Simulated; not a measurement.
# CH₆BNSi: a spread of methods and bases, part 2 of 2

Gaussian basis; the settings change from run to run.

## (8) r2SCANh/aug-cc-pVDZ

This run has atoms shaken by 0.15 Å, density fitting with def2-universal-jkfit.

The input, in.yaml:

```yaml
crystal:
  periodic: [false, false, false]
  atoms:
    - {symbol: C, position_ang: [-0.568476, 1.640034, -0.884768]}
    - {symbol: N, position_ang: [-0.498167, 0.679556, -0.730659]}
    - {symbol: B, position_ang: [-0.531438, -0.982068, -0.110968]}
    - {symbol: Si, position_ang: [0.547253, -1.163408, 0.775014]}
    - {symbol: H, position_ang: [0.057181, 2.029073, -1.844564]}
    - {symbol: H, position_ang: [-0.789035, 2.498310, -0.557570]}
    - {symbol: H, position_ang: [-1.541177, -1.213251, -0.660992]}
    - {symbol: H, position_ang: [1.177069, -2.313365, 0.587458]}
    - {symbol: H, position_ang: [0.020303, -1.694654, 2.293758]}
    - {symbol: H, position_ang: [1.987817, -0.148140, 1.648381]}
basis:
  gaussian: {orbitals: aug-cc-pVDZ, fitting: {mean_field: def2-universal-jkfit}}
hamiltonian: {xc: {name: r2SCANh}}
output: {forces: true}
```

Started as:

```console
$ dft run in.yaml --threads 2 --pin off --events-out ev --progress --plain --max-ram 4352MiB
```

What it wrote:

```text
Functional definition: r2SCANh
  name "r2SCANh"
  cite "Bursch, Neugebauer, Ehlert & Grimme, J. Chem. Phys. 156, 134105 (2022) doi:10.1063/5.0086040"
  cite "Furness, Kaplan, Ning, Perdew & Sun, J. Phys. Chem. Lett. 11, 8208 (2020) doi:10.1021/acs.jpclett.0c02405"
  cite "Furness, Kaplan, Ning, Perdew & Sun, J. Phys. Chem. Lett. 11, 9248 (2020) doi:10.1021/acs.jpclett.0c03077"
  parent r2scan
  parameter a = 0.1
  parameter k0 = 0.174
  parameter k1 = 0.065
  parameter a1 = 4.9479
  exchange = (1 - a)*r2scan_x(k0 = k0, k1 = k1, a1 = a1) + a*exact_x
  correlation = r2scan_c
463 factors; integrals over basis functions are off by at most 4.7e-1 eV
mean field evaluation 1: about -11144.7633 eV, gradient 7.3e1 eV
mean field evaluation 2: about -11085.8436 eV, gradient 1.5e2 eV
mean field evaluation 4: about -11150.0987 eV, gradient 4.9e1 eV
mean field evaluation 8: about -11158.9551 eV, gradient 3.1e-1 eV
mean field evaluation 16: about -11158.9576 eV, gradient 7.8e-5 eV
mean field -11158.95759091 eV, -410.0841276529 hartree, gradient 7.8e-5 eV, S^2 0.000000; 0 other end points of the search recorded, 0 dependent functions left out
the calculation of the forces begins
reference -11158.95763025 eV, -410.0841290986 hartree; 19, 19 occupied and 131, 131 virtual orbitals, 463 factors
Total energy: -11158.95763025 eV, -410.0841290986 hartree
Atom 0 at    -0.568476     1.640034    -0.884768 Å, force     1.025643    42.459906   -12.993298 eV/Å
Atom 1 at    -0.498167     0.679556    -0.730659 Å, force     2.331224   -53.470898    10.933515 eV/Å
Atom 2 at    -0.531438    -0.982068    -0.110968 Å, force   -23.201958    10.519776   -20.824876 eV/Å
Atom 3 at     0.547253    -1.163408     0.775014 Å, force    22.988149    -1.059309    23.341936 eV/Å
Atom 4 at     0.057181     2.029073    -1.844564 Å, force    -0.208694     0.381570    -0.457234 eV/Å
Atom 5 at    -0.789035     2.498310    -0.557570 Å, force    -3.043528     6.828849     3.993818 eV/Å
Atom 6 at    -1.541177    -1.213251    -0.660992 Å, force    -0.272395    -1.116193     0.111775 eV/Å
Atom 7 at     1.177069    -2.313365     0.587458 Å, force     2.613515    -4.026017    -0.697419 eV/Å
Atom 8 at     0.020303    -1.694654     2.293758 Å, force     0.119507     0.612361    -1.595973 eV/Å
Atom 9 at     1.987817    -0.148140     1.648381 Å, force    -2.351464    -1.130047    -1.812242 eV/Å
Dipole moment:    -0.220864     0.395207    -0.225490 e Å
```

Run time: 7.5 s. Hardware: 2 threads of Intel Xeon Platinum 8259CL at 2.50GHz, shared host.

Largest force 54.627 eV/Å, dipole 2.43 D.

## (9) wB97X/def2-mTZVPP

The input, in.yaml:

```yaml
crystal:
  periodic: [false, false, false]
  atoms:
    - {symbol: C, position_ang: [-0.451663, 1.901357, -1.026825]}
    - {symbol: N, position_ang: [-0.539584, 0.705727, -0.696688]}
    - {symbol: B, position_ang: [-0.603945, -0.581686, -0.315687]}
    - {symbol: Si, position_ang: [0.729228, -1.274528, 1.029797]}
    - {symbol: H, position_ang: [0.166551, 2.211982, -1.872339]}
    - {symbol: H, position_ang: [-0.991404, 2.680575, -0.483618]}
    - {symbol: H, position_ang: [-1.456481, -1.276792, -0.791575]}
    - {symbol: H, position_ang: [1.515733, -2.402255, 0.453407]}
    - {symbol: H, position_ang: [0.029100, -1.795963, 2.238323]}
    - {symbol: H, position_ang: [1.685567, -0.219515, 1.468006]}
basis:
  gaussian: {orbitals: def2-mTZVPP}
hamiltonian: {xc: {name: wB97X}}
output: {forces: true}
```

Launched as before.

What it wrote:

```text
Functional definition: wB97X
  name "wB97X"
  cite "Chai & Head-Gordon, J. Chem. Phys. 128, 084106 (2008) doi:10.1063/1.2834918"
  cite "Becke, J. Chem. Phys. 107, 8554 (1997) doi:10.1063/1.475007"
  parameter omega = 0.3/bohr
  parameter cx = 0.157706
  parameter cx1 = 0.726479
  parameter cx2 = 1.04760
  parameter cx3 = -5.70635
  parameter cx4 = 13.2794
  parameter css1 = -4.33879
  parameter css2 = 18.2308
  parameter css3 = -31.7430
  parameter css4 = 17.2901
  parameter cos1 = 2.37031
  parameter cos2 = -11.3995
  parameter cos3 = 6.58405
  parameter cos4 = -3.78132
  # The coefficients of nought are those of the uniform gas.
  exchange = spin_sum(e_x_unif_sr(omega)*poly(b97_u_x, 1 - cx, cx1, cx2, cx3, cx4)) + cx*exact_x_sr(omega)
      + exact_x_lr(omega)
  correlation = spin_sum(e_c_pw_same_spin*poly(b97_u_same, 1, css1, css2, css3, css4))
      + integral(e_c_pw_opposite_spin*poly(b97_u_opposite, 1, cos1, cos2, cos3, cos4))
1112 factors; integrals over basis functions are off by at most 9.1e-4 eV
304 factors; integrals over basis functions are off by at most 7.6e-6 eV
mean field evaluation 1: about -11174.5767 eV, gradient 4.2e1 eV
mean field evaluation 2: about -11173.9073 eV, gradient 4.7e1 eV
mean field evaluation 4: about -11178.2703 eV, gradient 1.4e0 eV
mean field evaluation 8: about -11178.3534 eV, gradient 1.2e-1 eV
mean field evaluation 16: about -11178.3535 eV, gradient 6.6e-5 eV
mean field -11178.35349333 eV, -410.7969139198 hartree, gradient 6.6e-5 eV, S^2 0.000000; 0 other end points of the search recorded, 0 dependent functions left out
the calculation of the forces begins
reference -11178.35345398 eV, -410.7969124738 hartree; 19, 19 occupied and 100, 100 virtual orbitals, 1112 factors
Total energy: -11178.35345398 eV, -410.7969124738 hartree
Atom 0 at    -0.451663     1.901357    -1.026825 Å, force     0.004354     0.097837    -0.029420 eV/Å
Atom 1 at    -0.539584     0.705727    -0.696688 Å, force    -0.004202     0.334434    -0.116413 eV/Å
Atom 2 at    -0.603945    -0.581686    -0.315687 Å, force    -0.024511    -0.380755     0.108507 eV/Å
Atom 3 at     0.729228    -1.274528     1.029797 Å, force     0.067305    -0.075681     0.081846 eV/Å
Atom 4 at     0.166551     2.211982    -1.872339 Å, force    -0.014483    -0.029243     0.021657 eV/Å
Atom 5 at    -0.991404     2.680575    -0.483618 Å, force     0.007938    -0.038093    -0.004485 eV/Å
Atom 6 at    -1.456481    -1.276792    -0.791575 Å, force     0.004351     0.043452    -0.011424 eV/Å
Atom 7 at     1.515733    -2.402255     0.453407 Å, force    -0.037843     0.067304     0.037570 eV/Å
Atom 8 at     0.029100    -1.795963     2.238323 Å, force     0.046837     0.032665    -0.064088 eV/Å
Atom 9 at     1.685567    -0.219515     1.468006 Å, force    -0.049745    -0.051920    -0.023750 eV/Å
Dipole moment:    -0.056898     0.479306    -0.209240 e Å
```

Run time: 10 s. Hardware: 2 threads of Intel Xeon Platinum 8259CL at 2.50GHz, shared host.

Largest force 0.397 eV/Å, dipole 2.53 D.

## (10) wB97X/6-31G

Options: coordinates scaled by 1.12, the search for lower states set to full.

The input, in.yaml:

```yaml
crystal:
  periodic: [false, false, false]
  atoms:
    - {symbol: C, position_ang: [-0.505863, 2.129519, -1.150043]}
    - {symbol: N, position_ang: [-0.604335, 0.790414, -0.780291]}
    - {symbol: B, position_ang: [-0.676418, -0.651489, -0.353570]}
    - {symbol: Si, position_ang: [0.816735, -1.427472, 1.153372]}
    - {symbol: H, position_ang: [0.186537, 2.477420, -2.097019]}
    - {symbol: H, position_ang: [-1.110372, 3.002244, -0.541652]}
    - {symbol: H, position_ang: [-1.631259, -1.430007, -0.886564]}
    - {symbol: H, position_ang: [1.697621, -2.690526, 0.507816]}
    - {symbol: H, position_ang: [0.032592, -2.011478, 2.506922]}
    - {symbol: H, position_ang: [1.887835, -0.245857, 1.644167]}
basis:
  gaussian: {orbitals: 6-31G}
hamiltonian: {xc: {name: wB97X}}
scf: {lower_state_search: full}
```

Same command.

What it wrote:

```text
Functional definition: wB97X
  name "wB97X"
  cite "Chai & Head-Gordon, J. Chem. Phys. 128, 084106 (2008) doi:10.1063/1.2834918"
  cite "Becke, J. Chem. Phys. 107, 8554 (1997) doi:10.1063/1.475007"
  parameter omega = 0.3/bohr
  parameter cx = 0.157706
  parameter cx1 = 0.726479
  parameter cx2 = 1.04760
  parameter cx3 = -5.70635
  parameter cx4 = 13.2794
  parameter css1 = -4.33879
  parameter css2 = 18.2308
  parameter css3 = -31.7430
  parameter css4 = 17.2901
  parameter cos1 = 2.37031
  parameter cos2 = -11.3995
  parameter cos3 = 6.58405
  parameter cos4 = -3.78132
  # The coefficients of nought are those of the uniform gas.
  exchange = spin_sum(e_x_unif_sr(omega)*poly(b97_u_x, 1 - cx, cx1, cx2, cx3, cx4)) + cx*exact_x_sr(omega)
      + exact_x_lr(omega)
  correlation = spin_sum(e_c_pw_same_spin*poly(b97_u_same, 1, css1, css2, css3, css4))
      + integral(e_c_pw_opposite_spin*poly(b97_u_opposite, 1, cos1, cos2, cos3, cos4))
717 factors; integrals over basis functions are off by at most 2.7e-4 eV
258 factors; integrals over basis functions are off by at most 5.5e-6 eV
mean field evaluation 1: about -11169.4411 eV, gradient 3.4e1 eV
mean field evaluation 2: about -11169.5038 eV, gradient 3.4e1 eV
mean field evaluation 4: about -11172.2475 eV, gradient 2.5e0 eV
mean field evaluation 8: about -11172.2820 eV, gradient 2.9e-1 eV
mean field evaluation 16: about -11172.2825 eV, gradient 2.7e-5 eV
mean field -11172.28249460 eV, -410.5738088314 hartree, gradient 2.7e-5 eV, S^2 0.000000; 0 other end points of the search recorded, 0 dependent functions left out
reference -11172.28246469 eV, -410.5738077324 hartree; 19, 19 occupied and 33, 33 virtual orbitals, 717 factors
Total energy: -11172.28246469 eV, -410.5738077324 hartree
```

Run time: 4.4 s. Hardware: 2 threads of Intel Xeon Platinum 8259CL at 2.50GHz, shared host.

## (11) The runs in one table

| level | charge | multiplicity | geometry | functions | energy (eV) | time |
| --- | --- | --- | --- | --- | --- | --- |
| B97/def2-SVPD | 1 | 2 | scaled | 132 | -11159.722 | 2.3 min |
| wB97X/def2-TZVPD | 0 | 1 | relaxed | 208 | -11178.636 | 32 s |
| B2PLYP/6-31G | 0 | 1 | relaxed | 52 | -11167.033 | 2.1 s |
| PBE-QIDH/def2-TZVPD | 0 | 1 | relaxed | 208 | -11185.218 | 27 s |
| B2PLYP/6-31++G** | 0 | 1 | relaxed | 116 | -11170.921 | 35 s |
| wB97X-V/def2-SVPD | 0 | 1 | relaxed | 132 | -11171.303 | 42 s |
| r2SCANh/aug-cc-pVDZ | 0 | 1 | shaken | 150 | -11158.958 | 7.5 s |
| wB97X/def2-mTZVPP | 0 | 1 | relaxed | 119 | -11178.353 | 10 s |
| wB97X/6-31G | 0 | 1 | scaled | 52 | -11172.282 | 4.4 s |

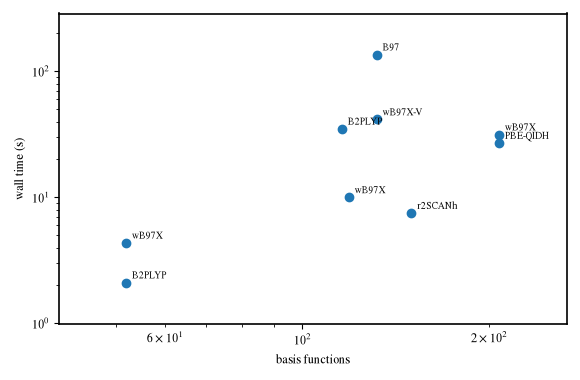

Wall time against the number of basis functions (shared host).

## (12) Results

What follows sums up all 2 parts.

| quantity | value |
| --- | --- |
| runs | 9 |
| quickest | B2PLYP/6-31G, 2.1 s |
| slowest | B97/def2-SVPD, 2.3 min |
| spread of total energies, same state and geometry | 18.2 eV |
| dipole, same state and geometry | 2.49 to 2.53 D |

In words: Run time spans a factor of 64, from B2PLYP/6-31G to B97/def2-SVPD. The jobs differ in tasks and options as well as level. Total energies at one charge and spin differ by 18 eV between levels, so only differences within one level mean anything. Some of these runs are scalar-relativistic and others not, which shifts the totals of all-electron atoms past neon by eV; core potentials, where a basis has them, take the core out of the total altogether. At the PBE0-D4/def2-TZVP geometry and in the same state, runs without warnings or point charges leave forces up to 1.09 eV/Å (B2PLYP/6-31++G**), against 54.6 eV/Å where the atoms were moved. At that geometry and state the dipole changes by 2 % between the lowest and highest value.
